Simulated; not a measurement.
# Cl₂HSSi radical: single points with varied inputs

Aim: run Cl₂HSSi radical under a spread of inputs, and see what each costs and gives.

Program: an electronic-structure code, Gaussian basis. Level of theory: the settings change from run to run. These are calculated values, not measurements.

## (1) The geometry

An earlier PBE0-D4 in a triple-zeta def2 set relaxation fixed the geometry.

SMILES `S[Si](Cl)Cl`, 5 atoms, charge 0, spin multiplicity 2.

Atoms are counted from 1 here; the program's logs count them from 0.

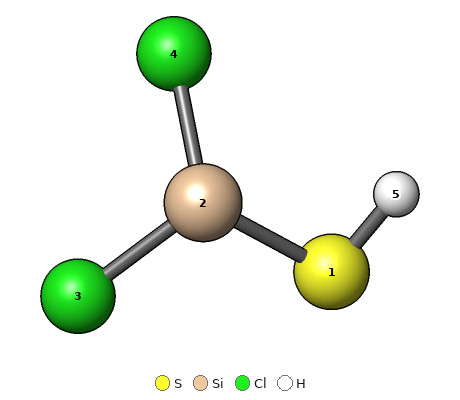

The geometry (sulfur yellow, silicon light orange, chlorine green, hydrogen white); atoms are numbered from 1 in the order of the file.

## (2) SVWN5/def2-SVP

The input, in.yaml:

```yaml
crystal:
  periodic: [false, false, false]
  atoms:
    - {symbol: S, position_ang: [0.529927, 1.189199, -0.870330]}
    - {symbol: Si, position_ang: [0.122764, -0.257641, 0.634865]}
    - {symbol: Cl, position_ang: [1.681486, -1.583783, 0.554952]}
    - {symbol: Cl, position_ang: [-1.648286, -1.248384, 0.299611]}
    - {symbol: H, position_ang: [-0.635992, 1.826909, -0.660497]}
basis:
  gaussian: {orbitals: def2-SVP}
magnetization: {spin_polarized: true, initial_magnetization: 1}
hamiltonian: {xc: {name: SVWN5}}
```

On the command line:

```sh
dft run in.yaml --threads 4 --pin off --events-out ev --progress --plain --max-ram 10444MiB
```

What it wrote:

```text
Functional definition: SVWN5
  name "SVWN5"
  cite "Dirac, Proc. Camb. Phil. Soc. 26, 376 (1930) doi:10.1017/S0305004100016108"
  cite "Slater, Phys. Rev. 81, 385 (1951) doi:10.1103/PhysRev.81.385"
  cite "Vosko, Wilk & Nusair, Can. J. Phys. 58, 1200 (1980) doi:10.1139/p80-159"
  exchange = slater_x
  correlation = vwn5_c
849 factors; their error is unknown
mean field evaluation 1: about -43613.1628 eV, gradient 1.1e1 eV
mean field evaluation 2: about -43612.5386 eV, gradient 1.5e1 eV
mean field evaluation 4: about -43613.8520 eV, gradient 4.0e-1 eV
mean field evaluation 8: about -43613.7830 eV, gradient 7.4e-2 eV
mean field evaluation 16: about -43613.7830 eV, gradient 1.3e-5 eV
mean field -43613.78301249 eV, -1602.7769632251 hartree, gradient 1.3e-5 eV, S^2 0.750978; 0 other end points of the search recorded, 0 dependent functions left out
reference -43613.78303747 eV, -1602.7769641429 hartree; 33, 32 occupied and 44, 45 virtual orbitals, 849 factors
Total energy: -43613.78303747 eV, -1602.7769641429 hartree
```

Run time: 0.5 s. Hardware: 4 threads of Arm Neoverse V1, shared host.

⟨S²⟩ 0.751.

## (3) revPBE/6-31G

Options: relativity set to scalar.

Edit in.yaml of step 2 so:

```diff
@@ -9,4 +9,4 @@
 basis:
-  gaussian: {orbitals: def2-SVP}
+  gaussian: {orbitals: 6-31G}
 magnetization: {spin_polarized: true, initial_magnetization: 1}
-hamiltonian: {xc: {name: SVWN5}}
+hamiltonian: {xc: {name: revPBE}, pseudopotentials: {relativity: scalar}}
```

The command is unchanged.

What it wrote:

```text
Functional definition: revPBE
  name "revPBE"
  cite "Zhang & Yang, Phys. Rev. Lett. 80, 890 (1998) doi:10.1103/PhysRevLett.80.890"
  cite "Perdew, Burke & Ernzerhof, Phys. Rev. Lett. 77, 3865 (1996) doi:10.1103/PhysRevLett.77.3865"
  parameter kappa = 1.245
  parameter beta = 0.06672455060314922
  exchange = pbe_x(kappa = kappa, mu = beta*pi^2/3)
  correlation = pbe_c(beta = beta)
595 factors; integrals over basis functions are off by at most 2.8e-4 eV
mean field evaluation 1: about -43871.1585 eV, gradient 1.4e1 eV
mean field evaluation 2: about -43868.3391 eV, gradient 2.4e1 eV
mean field evaluation 4: about -43872.4525 eV, gradient 1.1e0 eV
mean field evaluation 8: about -43872.4564 eV, gradient 2.0e-2 eV
mean field -43872.45642993 eV, -1612.2830359809 hartree, gradient 1.4e-5 eV, S^2 0.751328; 0 other end points of the search recorded, 0 dependent functions left out
reference -43872.45646907 eV, -1612.2830374191 hartree; 33, 32 occupied and 21, 22 virtual orbitals, 595 factors
Total energy: -43872.45646907 eV, -1612.2830374191 hartree
Relativity: scalar
```

Wall time 0.75 s (4 threads of Arm Neoverse V1, shared host).

⟨S²⟩ 0.751.

## (4) RPBE/cc-pVDZ

Set apart from the defaults: charge +1, multiplicity 1, D4 dispersion, the search for lower states set to off.

Edit in.yaml of step 3 so:

```diff
@@ -9,4 +9,6 @@
 basis:
-  gaussian: {orbitals: 6-31G}
-magnetization: {spin_polarized: true, initial_magnetization: 1}
-hamiltonian: {xc: {name: revPBE}, pseudopotentials: {relativity: scalar}}
+  gaussian: {orbitals: cc-pVDZ}
+total_charge: 1
+hamiltonian: {xc: {name: RPBE}, dispersion: d4}
+scf: {lower_state_search: off}
+output: {forces: true}
```

The command is unchanged.

What it wrote:

```text
Functional definition: RPBE
  name "RPBE"
  cite "Hammer, Hansen & Nørskov, Phys. Rev. B 59, 7413 (1999) doi:10.1103/PhysRevB.59.7413"
  cite "Perdew, Burke & Ernzerhof, Phys. Rev. Lett. 77, 3865 (1996) doi:10.1103/PhysRevLett.77.3865"
  parameter kappa = 0.804
  parameter beta = 0.06672455060314922
  exchange = rpbe_x(kappa = kappa, mu = beta*pi^2/3)
  correlation = pbe_c(beta = beta)
these checks for a lower state are left out or cut short: stability, starts, cluster_reference, orbital_swaps, neighbouring_geometries, increment
812 factors; integrals over basis functions are off by at most 7.8e-4 eV
mean field evaluation 1: about -43761.2503 eV, gradient 3.2e1 eV
mean field evaluation 2: about -43750.1435 eV, gradient 6.2e1 eV
mean field evaluation 4: about -43764.4760 eV, gradient 4.0e0 eV
mean field evaluation 8: about -43764.5298 eV, gradient 2.2e-1 eV
mean field evaluation 16: about -43764.5300 eV, gradient 3.9e-5 eV
mean field -43764.53002244 eV, -1608.3168136609 hartree, gradient 6.6e-6 eV, S^2 0.000000; 0 other end points of the search recorded, 0 dependent functions left out
the calculation of the forces begins
reference -43764.53005268 eV, -1608.3168147719 hartree; 32, 32 occupied and 45, 45 virtual orbitals, 812 factors
Total energy: -43765.10796883 eV, -1608.3380527989 hartree
Atom 0 at     0.529927     1.189199    -0.870330 Å, force     0.561052     0.023790     0.799512 eV/Å
Atom 1 at     0.122764    -0.257641     0.634865 Å, force     0.158874    -1.240707    -2.272520 eV/Å
Atom 2 at     1.681486    -1.583783     0.554952 Å, force    -0.142168     0.335176     0.719295 eV/Å
Atom 3 at    -1.648286    -1.248384     0.299611 Å, force     0.133247     0.471167     0.821524 eV/Å
Atom 4 at    -0.635992     1.826909    -0.660497 Å, force    -0.711006     0.410575    -0.067812 eV/Å
Dipole moment:    -0.165485     0.547204     0.143714 e Å
Checks for a lower state left out: stability, starts, cluster_reference, orbital_swaps, neighbouring_geometries, increment
```

It took 0.65 s on 4 threads of Arm Neoverse V1, shared host.

Largest force 2.594 eV/Å.

## (5) B3LYP5/STO-3G

Options: charge -1, multiplicity 1, unrestricted orbitals, atoms shaken by 0.15 Å.

The input, in.yaml:

```yaml
crystal:
  periodic: [false, false, false]
  atoms:
    - {symbol: S, position_ang: [0.613858, 1.052534, -1.025183]}
    - {symbol: Si, position_ang: [0.195422, -0.321722, 0.725395]}
    - {symbol: Cl, position_ang: [1.677933, -1.358712, 0.508667]}
    - {symbol: Cl, position_ang: [-1.925664, -1.174434, 0.360954]}
    - {symbol: H, position_ang: [-0.736339, 1.964309, -0.869360]}
basis:
  gaussian: {orbitals: STO-3G}
total_charge: -1
magnetization: {spin_polarized: true, initial_magnetization: 0}
hamiltonian: {xc: {name: B3LYP5}}
```

The command is unchanged.

What it wrote:

```text
Functional definition: B3LYP5
  name "B3LYP5"
  cite "Stephens, Devlin, Chabalowski & Frisch, J. Phys. Chem. 98, 11623 (1994) doi:10.1021/j100096a001"
  cite "Becke, Phys. Rev. A 38, 3098 (1988) doi:10.1103/PhysRevA.38.3098"
  cite "Lee, Yang & Parr, Phys. Rev. B 37, 785 (1988) doi:10.1103/PhysRevB.37.785"
  cite "Vosko, Wilk & Nusair, Can. J. Phys. 58, 1200 (1980) doi:10.1139/p80-159"
  parameter a0 = 0.2
  parameter ax = 0.72
  parameter ac = 0.81
  exchange = (1 - a0 - ax)*slater_x + ax*b88_x + a0*exact_x
  correlation = (1 - ac)*vwn5_c + ac*lyp_c
398 factors; integrals over basis functions are off by at most 2.0e-5 eV
mean field evaluation 1: about -43280.0428 eV, gradient 1.1e1 eV
mean field evaluation 2: about -43280.3433 eV, gradient 1.1e1 eV
mean field evaluation 4: about -43281.5055 eV, gradient 5.1e-1 eV
mean field evaluation 8: about -43281.5105 eV, gradient 2.4e-3 eV
mean field -43281.51048717 eV, -1590.5661731421 hartree, gradient 1.8e-5 eV, S^2 0.000000; 0 other end points of the search recorded, 0 dependent functions left out
reference -43281.51065452 eV, -1590.5661792919 hartree; 33, 33 occupied and 4, 4 virtual orbitals, 398 factors
Total energy: -43281.51065452 eV, -1590.5661792919 hartree
```

Run time: 0.55 s. Hardware: 4 threads of Arm Neoverse V1, shared host.

⟨S²⟩ 0.000.

## (6) B2PLYP/aug-cc-pVDZ

Options: atoms shaken by 0.03 Å.

The input, in.yaml:

```yaml
crystal:
  periodic: [false, false, false]
  atoms:
    - {symbol: S, position_ang: [0.522728, 1.157281, -0.870003]}
    - {symbol: Si, position_ang: [0.099748, -0.254687, 0.679131]}
    - {symbol: Cl, position_ang: [1.713036, -1.532459, 0.547599]}
    - {symbol: Cl, position_ang: [-1.636080, -1.314198, 0.266657]}
    - {symbol: H, position_ang: [-0.641582, 1.837198, -0.638783]}
basis:
  gaussian: {orbitals: aug-cc-pVDZ}
magnetization: {spin_polarized: true, initial_magnetization: 1}
hamiltonian: {xc: {name: B2PLYP}}
```

Same command.

What it wrote:

```text
Functional definition: B2PLYP
  name "B2PLYP"
  cite "Grimme, J. Chem. Phys. 124, 034108 (2006) doi:10.1063/1.2148954"
  cite "Becke, Phys. Rev. A 38, 3098 (1988) doi:10.1103/PhysRevA.38.3098"
  cite "Lee, Yang & Parr, Phys. Rev. B 37, 785 (1988) doi:10.1103/PhysRevB.37.785"
  parameter a = 0.53
  parameter c = 0.27
  exchange = (1 - a)*b88_x + a*exact_x
  correlation = (1 - c)*lyp_c + c*(mp2_os + mp2_ss)
1178 factors; integrals over basis functions are off by at most 4.9e-4 eV
mean field evaluation 1: about -43756.6599 eV, gradient 1.2e1 eV
mean field evaluation 2: about -43756.7773 eV, gradient 1.2e1 eV
mean field evaluation 4: about -43757.7942 eV, gradient 1.7e0 eV
mean field evaluation 8: about -43757.8279 eV, gradient 1.6e-1 eV
mean field evaluation 16: about -43757.8285 eV, gradient 1.2e-3 eV
mean field -43757.82853657 eV, -1608.0705385976 hartree, gradient 6.5e-6 eV, S^2 0.755015; 0 other end points of the search recorded, 0 dependent functions left out
20 core orbitals not correlated: weight in the atoms' cores, before any rotation towards them, 1.000 or more for the frozen orbitals, at most 0.000 for the correlated occupied ones
reference -43757.82871763 eV, -1608.0705452511 hartree; 13, 12 occupied and 84, 85 virtual orbitals, 1178 factors
second order -17.33630351 eV of doubles, -0.00000000 eV of singles
Total energy: -43762.50951957 eV, -1608.2425615499 hartree
```

Wall time 4.1 s (4 threads of Arm Neoverse V1, shared host).

⟨S²⟩ 0.755.

## (7) SPW92/ANO-RCC-VTZP

The input, in.yaml:

```yaml
crystal:
  periodic: [false, false, false]
  atoms:
    - {symbol: S, position_ang: [0.529927, 1.189199, -0.870330]}
    - {symbol: Si, position_ang: [0.122764, -0.257641, 0.634865]}
    - {symbol: Cl, position_ang: [1.681486, -1.583783, 0.554952]}
    - {symbol: Cl, position_ang: [-1.648286, -1.248384, 0.299611]}
    - {symbol: H, position_ang: [-0.635992, 1.826909, -0.660497]}
basis:
  gaussian: {orbitals: ANO-RCC-VTZP}
magnetization: {spin_polarized: true, initial_magnetization: 1}
hamiltonian: {xc: {name: SPW92}}
```

Same command.

What it wrote:

```text
Functional definition: SPW92
  name "SPW92"
  cite "Dirac, Proc. Camb. Phil. Soc. 26, 376 (1930) doi:10.1017/S0305004100016108"
  cite "Slater, Phys. Rev. 81, 385 (1951) doi:10.1103/PhysRev.81.385"
  cite "Perdew & Wang, Phys. Rev. B 45, 13244 (1992) doi:10.1103/PhysRevB.45.13244"
  exchange = slater_x
  correlation = pw_c
1386 factors; their error is unknown
mean field evaluation 1: about -43749.9495 eV, gradient 1.6e1 eV
mean field evaluation 2: about -43748.8807 eV, gradient 2.1e1 eV
mean field evaluation 4: about -43751.4511 eV, gradient 1.3e0 eV
mean field evaluation 8: about -43751.4605 eV, gradient 6.7e-2 eV
mean field evaluation 16: about -43751.4082 eV, gradient 6.3e-5 eV
mean field -43751.40821500 eV, -1607.8345961316 hartree, gradient 6.3e-5 eV, S^2 0.751226; 0 other end points of the search recorded, 0 dependent functions left out
reference -43751.40826823 eV, -1607.8345980879 hartree; 33, 32 occupied and 117, 118 virtual orbitals, 1386 factors
Total energy: -43751.40826823 eV, -1607.8345980879 hartree
Relativity: scalar
```

Run time: 2.3 s. Hardware: 4 threads of Arm Neoverse V1, shared host.

⟨S²⟩ 0.751.

## (8) B97M-V/ANO-RCC-VTZP

This run has a point charge of 2.00 e beside it, high accuracy.

Edit in.yaml of step 7 so:

```diff
@@ -9,4 +9,5 @@
 basis:
-  gaussian: {orbitals: ANO-RCC-VTZP}
+  gaussian: {orbitals: ANO-RCC-VTZP, point_charges: [{charge: 2.00, position_ang: [5.264, -0.616, -0.003]}]}
 magnetization: {spin_polarized: true, initial_magnetization: 1}
-hamiltonian: {xc: {name: SPW92}}
+hamiltonian: {xc: {name: B97M-V}}
+accuracy: high
```

Launched as before.

What it wrote:

```text
Functional definition: B97M-V
  name "B97M-V"
  cite "Mardirossian & Head-Gordon, J. Chem. Phys. 142, 074111 (2015) doi:10.1063/1.4907719"
  cite "Becke, J. Chem. Phys. 107, 8554 (1997) doi:10.1063/1.475007"
  cite "Vydrov & Van Voorhis, J. Chem. Phys. 133, 244103 (2010) doi:10.1063/1.3521275"
  # Of w^i u^j: cxij and so on, Table III.
  parameter cx00 = 1.000
  parameter cx01 = 1.308
  parameter cx02 = 1.901
  parameter cx10 = 0.416
  parameter cx11 = 3.070
  parameter css00 = 1.000
  parameter css02 = -1.855
  parameter css10 = -5.668
  parameter css32 = -20.497
  parameter css42 = -20.364
  parameter cos00 = 1.000
  parameter cos01 = 1.573
  parameter cos03 = -6.298
  parameter cos10 = 2.535
  parameter cos32 = -6.427
  parameter b = 6.0
  parameter c = 0.01
  gx(w, u) = cx00 + cx01*u + cx02*u^2 + (cx10 + cx11*u)*w
  gss(w, u) = css00 + css02*u^2 + css10*w + (css32*w^3 + css42*w^4)*u^2
  gos(w, u) = cos00 + cos01*u + cos03*u^3 + cos10*w + cos32*w^3*u^2
  exchange = spin_sum(e_x_unif_s*gx(b97_w, b97_u_x))
  correlation = spin_sum(e_c_pw_mod_same_spin*gss(b97_w, b97_u_same))
      + integral(e_c_pw_mod_opposite_spin*gos(b97_w_opposite, b97_u_opposite)) + vv10(b, c)
2635 factors; integrals over basis functions are off by at most 3.6e-9 eV
mean field evaluation 1: about -43889.6650 eV, gradient 1.6e1 eV
mean field evaluation 2: about -43888.8564 eV, gradient 2.0e1 eV
mean field evaluation 4: about -43891.2429 eV, gradient 9.6e-1 eV
mean field evaluation 8: about -43891.2507 eV, gradient 6.5e-2 eV
mean field evaluation 16: about -43891.2508 eV, gradient 5.3e-5 eV
mean field -43891.25076071 eV, -1612.9737148977 hartree, gradient 3.5e-8 eV, S^2 0.752714; 0 other end points of the search recorded, 0 dependent functions left out
reference -43891.25076928 eV, -1612.9737152126 hartree; 33, 32 occupied and 117, 118 virtual orbitals, 2635 factors
Total energy: -43891.25076928 eV, -1612.9737152126 hartree
Relativity: scalar
```

Wall time 91 s (4 threads of Arm Neoverse V1, shared host); peak memory 1.3 GiB.

⟨S²⟩ 0.753.

## (9) BHLYP/6-31++G**

This run has restricted open-shell orbitals, high accuracy.

Edit in.yaml of step 8 so:

```diff
@@ -9,5 +9,5 @@
 basis:
-  gaussian: {orbitals: ANO-RCC-VTZP, point_charges: [{charge: 2.00, position_ang: [5.264, -0.616, -0.003]}]}
-magnetization: {spin_polarized: true, initial_magnetization: 1}
-hamiltonian: {xc: {name: B97M-V}}
+  gaussian: {orbitals: "6-31++G**"}
+magnetization: {spin_polarized: false, initial_magnetization: 1}
+hamiltonian: {xc: {name: BHLYP}}
 accuracy: high
```

The command is unchanged.

What it wrote:

```text
Functional definition: BHLYP
  name "BHLYP"
  cite "Becke, J. Chem. Phys. 98, 1372 (1993) doi:10.1063/1.464304"
  cite "Becke, Phys. Rev. A 38, 3098 (1988) doi:10.1103/PhysRevA.38.3098"
  cite "Lee, Yang & Parr, Phys. Rev. B 37, 785 (1988) doi:10.1103/PhysRevB.37.785"
  parameter a = 0.5
  exchange = (1 - a)*b88_x + a*exact_x
  correlation = lyp_c
1911 factors; integrals over basis functions are off by at most 3.4e-9 eV
mean field evaluation 1: about -43773.9071 eV, gradient 1.6e1 eV
mean field evaluation 2: about -43773.9423 eV, gradient 1.6e1 eV
mean field evaluation 4: about -43774.9398 eV, gradient 2.2e0 eV
mean field evaluation 8: about -43774.9646 eV, gradient 1.4e-1 eV
mean field evaluation 16: about -43774.9647 eV, gradient 7.2e-5 eV
mean field -43774.96474027 eV, -1608.7002824680 hartree, gradient 4.9e-8 eV, S^2 0.750000; 0 other end points of the search recorded, 0 dependent functions left out
reference -43774.96476821 eV, -1608.7002834949 hartree; 33, 32 occupied and 65, 66 virtual orbitals, 1911 factors
Total energy: -43774.96476821 eV, -1608.7002834949 hartree
```

It took 6.5 s on 4 threads of Arm Neoverse V1, shared host; peak memory 0.53 GiB.

## (10) RPBE/cc-pVDZ

Options: multiplicity 4, atoms shaken by 0.03 Å, a grid of angular degree 11, a point charge of 2.00 e beside it, D3(BJ) with three-body dispersion.

The input, in.yaml:

```yaml
crystal:
  periodic: [false, false, false]
  atoms:
    - {symbol: S, position_ang: [0.538590, 1.180539, -0.830978]}
    - {symbol: Si, position_ang: [0.078330, -0.255307, 0.665347]}
    - {symbol: Cl, position_ang: [1.657007, -1.545307, 0.543701]}
    - {symbol: Cl, position_ang: [-1.649308, -1.248634, 0.260086]}
    - {symbol: H, position_ang: [-0.606538, 1.852126, -0.650935]}
basis:
  gaussian: {orbitals: cc-pVDZ, final_grid: {core_spheres: 5, valence_spheres: 4, degree: 11}, point_charges: [{charge: 2.00, position_ang: [5.217, 0.819, -0.398]}]}
magnetization: {spin_polarized: true, initial_magnetization: 3}
hamiltonian: {xc: {name: RPBE}, dispersion: d3bjatm}
output: {forces: true}
```

Launched as before.

What it wrote:

```text
Functional definition: RPBE
  name "RPBE"
  cite "Hammer, Hansen & Nørskov, Phys. Rev. B 59, 7413 (1999) doi:10.1103/PhysRevB.59.7413"
  cite "Perdew, Burke & Ernzerhof, Phys. Rev. Lett. 77, 3865 (1996) doi:10.1103/PhysRevLett.77.3865"
  parameter kappa = 0.804
  parameter beta = 0.06672455060314922
  exchange = rpbe_x(kappa = kappa, mu = beta*pi^2/3)
  correlation = pbe_c(beta = beta)
813 factors; integrals over basis functions are off by at most 7.6e-4 eV
mean field evaluation 1: about -43760.1710 eV, gradient 2.6e1 eV
mean field evaluation 2: about -43717.4679 eV, gradient 7.7e1 eV
mean field evaluation 4: about -43765.6187 eV, gradient 1.3e1 eV
mean field evaluation 8: about -43767.1999 eV, gradient 5.0e-1 eV
mean field evaluation 16: about -43767.1983 eV, gradient 1.1e-3 eV
mean field evaluation 32: about -43763.2101 eV, gradient 1.6e1 eV
mean field evaluation 64: about -43765.0064 eV, gradient 2.7e0 eV
mean field -43767.19827339 eV, -1608.4148700745 hartree, gradient 1.2e-5 eV, S^2 3.754754; 8 other end points of the search recorded, 0 dependent functions left out
the calculation of the forces begins
reference -43767.19830213 eV, -1608.4148711309 hartree; 34, 31 occupied and 43, 46 virtual orbitals, 813 factors
Total energy: -43768.67870640 eV, -1608.4692749844 hartree
Atom 0 at     0.538590     1.180539    -0.830978 Å, force     4.230371    -0.364110    -1.713530 eV/Å
Atom 1 at     0.078330    -0.255307     0.665347 Å, force    -0.162060     0.775161     2.486224 eV/Å
Atom 2 at     1.657007    -1.545307     0.543701 Å, force     1.353426    -1.254861    -0.456471 eV/Å
Atom 3 at    -1.649308    -1.248634     0.260086 Å, force    -1.371756    -1.041733    -0.378875 eV/Å
Atom 4 at    -0.606538     1.852126    -0.650935 Å, force    -3.770241     2.042663     0.025034 eV/Å
Dipole moment:    -0.715374     0.049960     0.010453 e Å
```

Wall time 3 s (4 threads of Arm Neoverse V1, shared host).

Largest force 4.579 eV/Å, dipole 3.44 D, ⟨S²⟩ 3.755.

## (11) The runs in one table

```csv
level,charge,multiplicity,geometry,functions,energy (eV),time
SVWN5/def2-SVP,0,2,relaxed,77,-43613.783,0.5 s
revPBE/6-31G,0,2,relaxed,54,-43872.456,0.75 s
RPBE/cc-pVDZ,1,1,relaxed,77,-43765.108,0.65 s
B3LYP5/STO-3G,-1,1,shaken,37,-43281.511,0.55 s
B2PLYP/aug-cc-pVDZ,0,2,shaken,117,-43762.510,4.1 s
SPW92/ANO-RCC-VTZP,0,2,relaxed,150,-43751.408,2.3 s
B97M-V/ANO-RCC-VTZP,0,2,"relaxed, point charge",150,-43891.251,91 s
BHLYP/6-31++G**,0,2,relaxed,98,-43774.965,6.5 s
RPBE/cc-pVDZ,0,4,"shaken, point charge",77,-43768.679,3 s
```

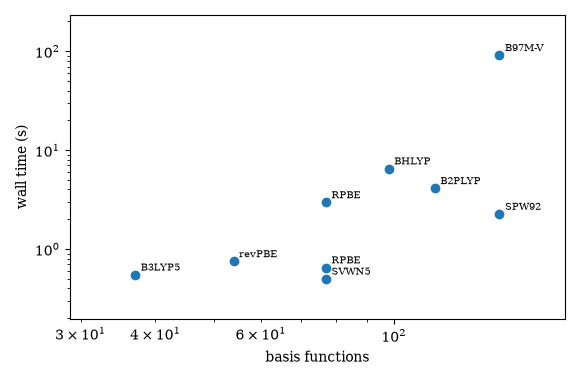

Wall time against the number of basis functions (shared host).

## (12) Results

| quantity | value |
| --- | --- |
| runs | 9 |
| quickest | SVWN5/def2-SVP, 0.5 s |
| slowest | B97M-V/ANO-RCC-VTZP, 91 s |
| spread of total energies, same state and geometry | 258.7 eV |

Run time spans a factor of 182, from SVWN5/def2-SVP to B97M-V/ANO-RCC-VTZP. The jobs differ in tasks and options as well as level. Total energies at one charge and spin differ by 259 eV between levels, so only differences within one level mean anything. Some of these runs are scalar-relativistic and others not, which shifts the totals of all-electron atoms past neon by eV; core potentials, where a basis has them, take the core out of the total altogether.
